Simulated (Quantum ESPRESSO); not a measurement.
# The K edge of P with and without a core hole

P, orthorhombic, space group Imma (No. 74), a = 3.383 Å, b = 5.030 Å and c = 3.718 Å. The absorbing P atom has six P at 2.24 to 2.82 Å as nearest neighbours. The P K edge was computed with LDA in Quantum ESPRESSO's XSpectra, from dipole transitions into the empty bands. Each line is drawn as a Lorentzian of 0.4 eV half width that widens to 1.75 eV at 25 eV.

Both curves are for the same site and scaled to the same mean over the first 20 eV, so a change of the whole doesn't show. Each counts energy from its own Fermi level.

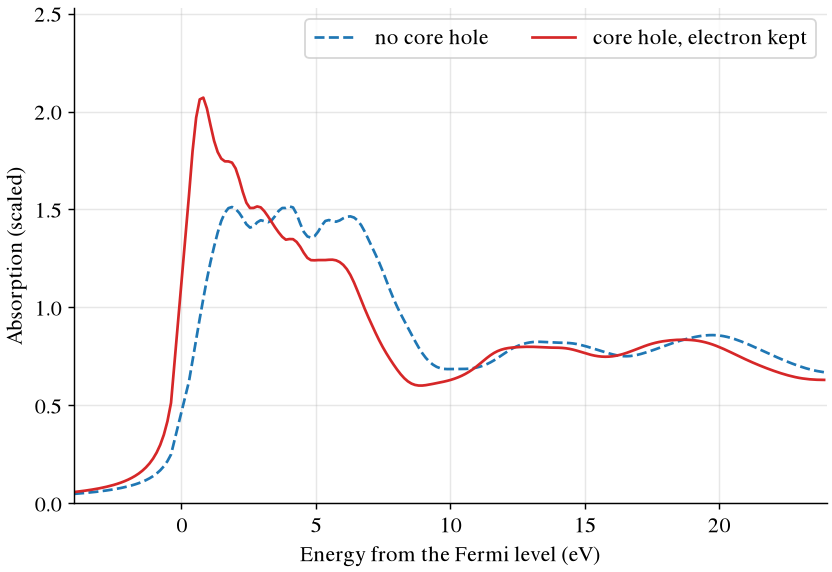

With the hole, the first 6 eV of the scaled curve hold 14 % more weight than without it. Point by point the curves differ by up to 54 % of the greatest height. A strong maximum moves from 1.9 to 0.8 eV and grows to 1.4 times its height. The holes repeat every 6.1 Å, close enough that they may still act on each other. The structure is taken as given: this run doesn't tell whether it is the form that the compound takes at room conditions.

The underlying crystal structure is not the ambient form of P, or its cell was measured under non-ambient conditions.

Measured cost of the runs behind these results (LDA, P, cutoff 40 Ry), all on 4 MPI ranks of Intel Xeon Platinum 8488C (Sapphire Rapids), shared host:

| program | run | atoms | k-mesh | core hole | wall time |
| --- | --- | --- | --- | --- | --- |
| Quantum ESPRESSO's pw.x | SCF | 2 | 11×11×11 | – | 5.5 s |
| Quantum ESPRESSO's xspectra.x | absorption spectrum | 2 | 12×12×12 | – | 1.9 min |
| Quantum ESPRESSO's pw.x | SCF | 12 | 5×5×5 | XCH | 34 s |
| Quantum ESPRESSO's xspectra.x | absorption spectrum | 12 | 5×6×6 | XCH | 3.3 min |

Each time is that of one step. Some steps read the files of earlier runs, which need not all be listed here.

[This study's Quantum ESPRESSO runs used version 7.5.]
